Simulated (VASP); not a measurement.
**Tc with revTPSS + D3(BJ): from relaxation to properties**

What structure does Tc take at this level, and what are its properties? The steps: relaxing cell and atoms (revTPSS + D3(BJ)), second relaxation, density, ELF and potential (revTPSS + D3(BJ)), band structure (revTPSS + D3(BJ)), density of states (revTPSS + D3(BJ)) and ionic relaxation at fixed cell (revTPSS + D3(BJ)), changed input. Left out of this account: 1 further run (core levels: core levels are not valid at this level). The start is a computed cell from the Materials Project.

Calculated with VASP 6.6.1; revTPSS with D3(BJ); plane waves and PAW (Tc_pv).

## (1) The starting structure

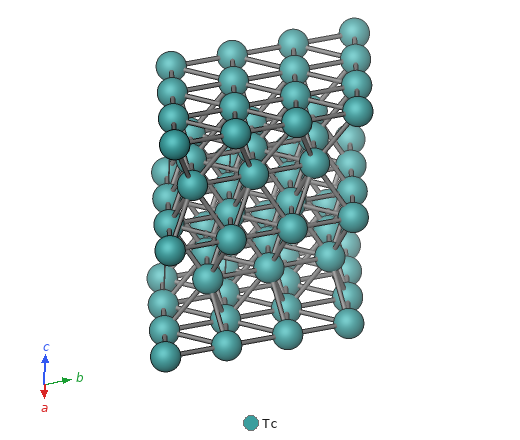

Start, viewed from a free direction; technetium teal. 3×3×1 cells are drawn. Some periodic images of atoms are drawn too.

As a file:

```cif
data_structure
_symmetry_space_group_name_H-M 'P6_3/mmc'
_symmetry_Int_Tables_number 194
_cell_length_a 2.7394
_cell_length_b 2.7394
_cell_length_c 8.7697
_cell_angle_alpha 90.000
_cell_angle_beta 90.000
_cell_angle_gamma 120.000
_cell_volume 56.99
loop_
_atom_site_label
_atom_site_type_symbol
_atom_site_symmetry_multiplicity
_atom_site_Wyckoff_symbol
_atom_site_fract_x
_atom_site_fract_y
_atom_site_fract_z
_atom_site_occupancy
Tc1 Tc 2 c 0.66667 0.33333 0.75000 1
Tc2 Tc 2 a 0.00000 0.00000 0.50000 1
```

## (2) Relaxing cell and atoms (revTPSS + D3(BJ))

The start need not lie at this functional's minimum. ISIF = 3 frees volume, shape and positions, and EDIFFG sets the threshold on forces and stress at which the search stops. A dispersion term adds the long-range attraction that semilocal functionals lack. D3 with Becke-Johnson damping keeps a finite attraction at short range.

File INCAR:

```
SYSTEM = Tc
PREC = Accurate
ENCUT = 400
EDIFF = 1E-06
NELM = 100
ISMEAR = 1
SIGMA = 0.2
LREAL = .FALSE.
ALGO = Normal
METAGGA = RTPSS
IVDW = 12
VDW_S6 = 1
VDW_S8 = 1.4023
VDW_A1 = 0.4426
VDW_A2 = 4.4723
LASPH = .TRUE.
NBANDS = 32
LORBIT = 11
LWAVE = .FALSE.
LCHARG = .FALSE.
KPAR = 2
IBRION = 2
NSW = 60
ISIF = 3
EDIFFG = -0.01
```

File POSCAR:

```
Tc
1.0
    2.7393552909      0.0000000000      0.0000000000
   -1.3696776454      2.3723512719      0.0000000000
    0.0000000000      0.0000000000      8.7696844400
Tc
4
Direct
    0.6666666667      0.3333333333      0.7500000000
    0.0000000000      0.0000000000      0.5000000000
    0.3333333333      0.6666666667      0.2500000000
    0.0000000000      0.0000000000      0.0000000000
```

File KPOINTS:

```
Automatic mesh
0
Gamma
9 9 3
0 0 0
```

PAW data sets: Tc_pv (PBE family, release 64).

On the command line:

```console
$ mpirun -np 2 vasp_std
```

The program printed:

```text
[banner, memory and clock lines left out]
running    2 mpi-ranks, on    1 nodes
 distrk:  each k-point on    1 cores,    2 groups
 distr:  one band on    1 cores,    1 groups

 POSCAR found type information on POSCAR Tc
 POSCAR found :  1 types and       4 ions
|                                                                             |
|               ----> ADVICE to this user running VASP <----                  |
|                                                                             |
|     You enforced a specific xc type in the INCAR file but a different       |
|     [... a line on the potential file left out ...]
|     I HOPE YOU KNOW WHAT YOU ARE DOING!                                     |
|                                                                             |

 LDA part: xc-table for (None), standard interpolation
 POSCAR, INCAR and KPOINTS ok, starting setup
 FFT: planning ... GRIDC
 FFT: planning ... GRID_SOFT
 FFT: planning ... GRID
 WAVECAR not read
 entering main loop
       N       E                     dE             d eps       ncg     rms          rms(c)
DAV:   1     0.933110424792E+03    0.93311E+03   -0.37140E+04  1664   0.208E+03
DAV:   2     0.154908138776E+03   -0.77820E+03   -0.76022E+03  1840   0.629E+02
DAV:   3     0.110309634365E+03   -0.44599E+02   -0.43625E+02  2120   0.174E+02
DAV:   4     0.108988077244E+03   -0.13216E+01   -0.12620E+01  1992   0.333E+01
DAV:   5     0.108908609696E+03   -0.79468E-01   -0.79303E-01  2248   0.537E+00    0.315E+01
DAV:   6     0.831622040810E+01   -0.10059E+03   -0.15585E+02  1536   0.107E+02    0.158E+01
DAV:   7     0.905583841397E+01    0.73962E+00   -0.13401E+01  1824   0.229E+01    0.766E+00
DAV:   8     0.913440733680E+01    0.78569E-01   -0.26624E+00  1960   0.127E+01    0.331E+00
DAV:   9     0.926636587211E+01    0.13196E+00   -0.73684E-01  1920   0.661E+00    0.718E-01
DAV:  10     0.925350756296E+01   -0.12858E-01   -0.24732E-02  1624   0.140E+00    0.379E-01
DAV:  11     0.925365914675E+01    0.15158E-03   -0.40248E-03  1968   0.392E-01    0.138E-01
DAV:  12     0.925367808995E+01    0.18943E-04   -0.51541E-04  2016   0.214E-01    0.282E-02
DAV:  13     0.925370015743E+01    0.22067E-04   -0.24696E-05  1640   0.378E-02    0.142E-02
DAV:  14     0.925370450510E+01    0.43477E-05   -0.14944E-05  1912   0.288E-02    0.610E-03
DAV:  15     0.925370534903E+01    0.84393E-06   -0.79947E-07   800   0.980E-03
   1 F= 0.60346991E+01 E0= 0.60363088E+01  d E =0.603470E+01
 curvature:   0.00 expect dE= 0.000E+00 dE for cont linesearch  0.000E+00
 trial: gam= 0.00000 g(F)=  0.800E-47 g(S)=  0.869E+00 ort = 0.000E+00 (trialstep = 0.100E+01)
 search vector abs. value=  0.869E+00
 bond charge predicted
       N       E                     dE             d eps       ncg     rms          rms(c)
DAV:   1    -0.473977329476E+01   -0.13993E+02   -0.54690E+02  1568   0.200E+02    0.603E+01
DAV:   2     0.102544215495E+02    0.14994E+02   -0.37291E+01  1568   0.538E+01    0.104E+01
DAV:   3     0.115583483656E+02    0.13039E+01   -0.81126E+00  1680   0.206E+01    0.927E+00
DAV:   4     0.111450907083E+02   -0.41326E+00   -0.55538E-01  1928   0.554E+00    0.168E+00
DAV:   5     0.111551676188E+02    0.10077E-01   -0.34008E-01  1840   0.519E+00    0.974E-01
DAV:   6     0.111522742664E+02   -0.28934E-02   -0.10821E-01  1888   0.287E+00    0.224E-01
DAV:   7     0.111517120090E+02   -0.56226E-03   -0.38140E-03  1560   0.550E-01    0.159E-01
DAV:   8     0.111517163163E+02    0.43073E-05   -0.71741E-04  1744   0.218E-01    0.847E-02
DAV:   9     0.111516363495E+02   -0.79967E-04   -0.62382E-05  1640   0.632E-02    0.142E-02
DAV:  10     0.111516424640E+02    0.61146E-05   -0.57682E-06  1464   0.181E-02    0.499E-03
DAV:  11     0.111516436710E+02    0.12070E-05   -0.22501E-07   768   0.429E-03    0.856E-04
DAV:  12     0.111516432296E+02   -0.44143E-06   -0.34027E-08   768   0.154E-03
   2 F= 0.72646387E+01 E0= 0.72615041E+01  d E =0.122994E+01
[...]
3 F= 0.59284292E+01 E0= 0.59289721E+01  d E =-.106270E+00
[...]
4 F= 0.59280464E+01 E0= 0.59285216E+01  d E =-.106653E+00
[...]
5 F= 0.59280447E+01 E0= 0.59284929E+01  d E =-.106654E+00
[...]
6 F= 0.59276596E+01 E0= 0.59274542E+01  d E =-.385118E-03
[...]
7 F= 0.59274338E+01 E0= 0.59274621E+01  d E =-.610915E-03
[...]
8 F= 0.59275092E+01 E0= 0.59275886E+01  d E =0.754258E-04
 trial-energy change:    0.000075  1 .order    0.000069   -0.000096    0.000235
 step:   0.2109(harm=  0.2286)  dis= 0.00000  next Energy=     5.927421 (dE=-0.128E-04)
 bond charge predicted
       N       E                     dE             d eps       ncg     rms          rms(c)
DAV:   1     0.929095055192E+01    0.33713E-02   -0.26736E-02  1648   0.149E+00    0.329E-01
DAV:   2     0.929173180358E+01    0.78125E-03   -0.21343E-03  1632   0.361E-01    0.595E-02
DAV:   3     0.929175867878E+01    0.26875E-04   -0.35788E-04  1720   0.125E-01    0.435E-02
DAV:   4     0.929171369427E+01   -0.44985E-04   -0.37470E-05  1728   0.496E-02    0.191E-02
DAV:   5     0.929171526409E+01    0.15698E-05   -0.24379E-05  1736   0.446E-02    0.859E-03
DAV:   6     0.929171457474E+01   -0.68935E-06   -0.46084E-06  1384   0.174E-02
   9 F= 0.59274222E+01 E0= 0.59274639E+01  d E =-.115705E-04
 curvature:  -0.11 expect dE=-0.143E-07 dE for cont linesearch -0.143E-07
 trial: gam=-0.03083 g(F)=  0.421E-48 g(S)=  0.125E-06 ort = 0.392E-05 (trialstep = 0.670E+00)
 search vector abs. value=  0.347E-09
 reached required accuracy - stopping structural energy minimisation
```

Run time: 10 min. Hardware: 2 MPI ranks of AMD EPYC 7R43, shared host; peak memory 0.28 GiB.

Lines that name or quote the potential files are left out of all logs, and their timing lines are given in words.

OUTCAR, selected parts (step 2):

```text
ion  position               nearest neighbor table
   1  0.667  0.333  0.750-   2 2.70   4 2.70   2 2.70   4 2.70   2 2.70   4 2.70
   2  0.000  0.000  0.500-   1 2.70   3 2.70   3 2.70   1 2.70   1 2.70   3 2.70
   3  0.333  0.667  0.250-   2 2.70   4 2.70   2 2.70   4 2.70   2 2.70   4 2.70
   4  0.000  0.000  0.000-   1 2.70   3 2.70   3 2.70   1 2.70   1 2.70   3 2.70

  LATTYP: Found a hexagonal cell.
 ALAT       =     2.7393552909
 C/A-ratio  =     3.2013680259

 Subroutine GETGRP returns: Found 24 space group operations
 (whereof 12 operations were pure point group operations)

The static configuration has the point symmetry D_3d.
 The point group associated with its full space group is D_6h.

 Found     24 irreducible k-points:

   k-points           NKPTS =     24   k-points in BZ     NKDIM =     24   number of bands    NBANDS=     32

   dimension x,y,z NGX =    18 NGY =   18 NGZ =   60
   dimension x,y,z NGXF=    36 NGYF=   36 NGZF=  120

   ENCUT  =  400.0 eV  29.40 Ry    5.42 a.u.   4.47  4.47 14.30*2*pi/ulx,y,z

   NELECT =      52.0000    total number of electrons

 k-points in reciprocal lattice and weights: Automatic mesh
   0.00000000  0.00000000  0.00000000       0.004
   0.11111111  0.00000000  0.00000000       0.025
   0.22222222  0.00000000  0.00000000       0.025
   0.33333333  0.00000000  0.00000000       0.025
   0.44444444  0.00000000  0.00000000       0.025
   0.11111111  0.11111111  0.00000000       0.025
   0.22222222  0.11111111  0.00000000       0.049
   0.33333333  0.11111111  0.00000000       0.049
   0.44444444  0.11111111  0.00000000       0.025
[...]
0.33333333  0.22222222  0.33333333       0.099
   0.33333333  0.33333333  0.33333333       0.016

 Edisp (eV)   -3.36007

 average (electrostatic) potential at core
       1 -67.5220       2 -67.4834       3 -67.5220       4 -67.4834

 E-fermi :  13.5937

 k-point     1 :       0.0000    0.0000    0.0000
  band No.  band energies     occupation
    ...
     23      11.9602      2.00000
     24      12.1718      2.00000
     25      12.1718      2.00000
     26      12.2651      2.00000
     27      12.2651      2.00000
     28      13.7856     -0.04073
     29      13.7856     -0.04073
     30      14.5608     -0.00000
     31      14.5608     -0.00000
     32      15.2792     -0.00000

 k-point     2 :       0.1111    0.0000    0.0000
  band No.  band energies     occupation
    ...
     25      12.5745      2.00000
     26      12.6022      2.00000
     27      12.6362      2.00000
     28      13.0003      2.00022
     29      13.3483      2.07091
     30      13.9408     -0.03409
     31      14.7856     -0.00000
     32      15.2997     -0.00000

 k-point     3 :       0.2222    0.0000    0.0000
  band No.  band energies     occupation
    ...
     25      12.7271      2.00000
     26      13.0827      2.00180
     27      13.0912      2.00219
     28      13.5404      1.43397
     29      13.6253      0.73648
     30      13.7514      0.02591
     31      15.0228     -0.00000
     32      15.4489     -0.00000

 Edisp (eV)   -3.36429

  Total       0.00175     0.00175     0.00206     0.00000    -0.00000     0.00000
  in kB       0.05126     0.05126     0.06057     0.00000    -0.00000     0.00000
  external pressure =        0.05 kB  Pullay stress =        0.00 kB

  energy-cutoff  :      400.00
  volume of cell :       54.63
      direct lattice vectors                 reciprocal lattice vectors
     2.706318709 -0.000000000  0.000000000     0.369505630  0.213334175  0.000000000
    -1.353159354  2.343740752 -0.000000000     0.000000000  0.426668350  0.000000000
     0.000000000 -0.000000000  8.611983644    -0.000000000  0.000000000  0.116117267

 POSITION                                       TOTAL-FORCE (eV/Angst)
 -----------------------------------------------------------------------------------
      1.35316      0.78125      6.45899         0.000000      0.000000      0.000000
      0.00000     -0.00000      4.30599         0.000000     -0.000000     -0.000000
     -0.00000      1.56249      2.15300        -0.000000     -0.000000     -0.000000
     -0.00000      0.00000      0.00000         0.000000      0.000000     -0.000000
 -----------------------------------------------------------------------------------
    total drift:                                0.000000     -0.000000      0.000000

  FREE ENERGIE OF THE ION-ELECTRON SYSTEM (eV)
  ---------------------------------------------------
  free  energy   TOTEN  =         5.9274222169 eV

  energy  without entropy=        5.9275471241  energy(sigma->0) =        5.92746385

 reached required accuracy - stopping structural energy minimisation

 total charge
# of ion       s       p       d       tot
------------------------------------------
    1        0.504   6.527   5.142  12.173
    2        0.499   6.525   5.174  12.198
    3        0.504   6.527   5.142  12.173
    4        0.499   6.525   5.174  12.198
--------------------------------------------------
tot          2.005  26.104  20.633  48.742

[... 3 further parts left out ...]
```

The k-mesh is coarse for a metal. The PAW data sets were made with PBE, which is usual practice but a small mismatch for other functionals. Dispersion corrections of this kind ignore metallic screening and tend to overbind metals. The run keeps the 24 symmetry operations of its start, so it cannot find a distortion of lower symmetry.

The steps of the relaxation:

| step | energy less that of the first step (eV) | largest force (eV/Å) | pressure (GPa) | volume (Å³) |
| --- | --- | --- | --- | --- |
| 1 | 0.0000 | 0.0000 | -13.72 | 56.99 |
| 2 | 1.2299 | 0.0000 | 68.25 | 47.50 |
| 3 | -0.1063 | 0.0000 | -0.85 | 54.75 |
| 4 | -0.1067 | 0.0000 | -0.09 | 54.64 |
| 5 | -0.1067 | 0.0000 | 0.21 | 54.59 |
| 6 | -0.1070 | 0.0000 | 0.15 | 54.61 |
| 7 | -0.1073 | 0.0000 | 0.17 | 54.60 |
| 8 | -0.1072 | 0.0000 | -0.42 | 54.69 |
| 9 | -0.1073 | 0.0000 | 0.01 | 54.63 |

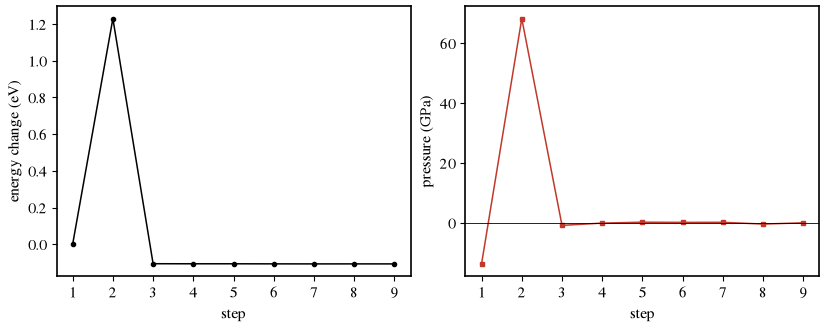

Energy and pressure along the relaxation.

| conventional cell, symmetrised | before | after | change |
| --- | --- | --- | --- |
| a (Å) | 2.739 | 2.706 | -1.2 % |
| b (Å) | 2.739 | 2.706 | -1.2 % |
| c (Å) | 8.770 | 8.612 | -1.8 % |
| volume (Å³/atom) | 14.25 | 13.66 | -4.2 % |

The relaxed structure:

```xyz
4
Lattice="2.7063 0.0000 0.0000 -1.3532 2.3437 0.0000 0.0000 0.0000 8.6120" Properties=species:S:1:pos:R:3 pbc="T T T"
Tc    1.3532    0.7812    6.4590
Tc    0.0000    0.0000    4.3060
Tc    0.0000    1.5625    2.1530
Tc    0.0000    0.0000    0.0000
```

This step gave:

* electrons: 52
* bands: 32
* irreducible k-points: 24
* symmetry operations: 24
* free energy (TOTEN): 5.927 eV
* Fermi energy: 13.59 eV
* pressure: 0.005436 GPa
* metallic: yes
* SCF cycles over all ionic steps: 78

It ends with forces that vanish by symmetry and a pressure of 0.01 GPa.

[end of part 1 of 3]

[Lines on the potential files, build, host, timing and source positions are cut from VASP's logs without a mark.]

[Logs are printed without paths, hosts, clocks, repeated set-up lines and the standing remarks that a program may print on its own settings, such as how far it seeks lower states.]

[Hosts, paths, dates, database ids (printed as entryN), source tags and the programs' standing remarks are cut or masked in the printed files.]

[A measured line is paired with the nearest computed mode of its activity, which favours agreement.]

[In band tables of VASP the shares of atoms and orbitals are scaled to a sum of 1 inside the atoms' spheres.]
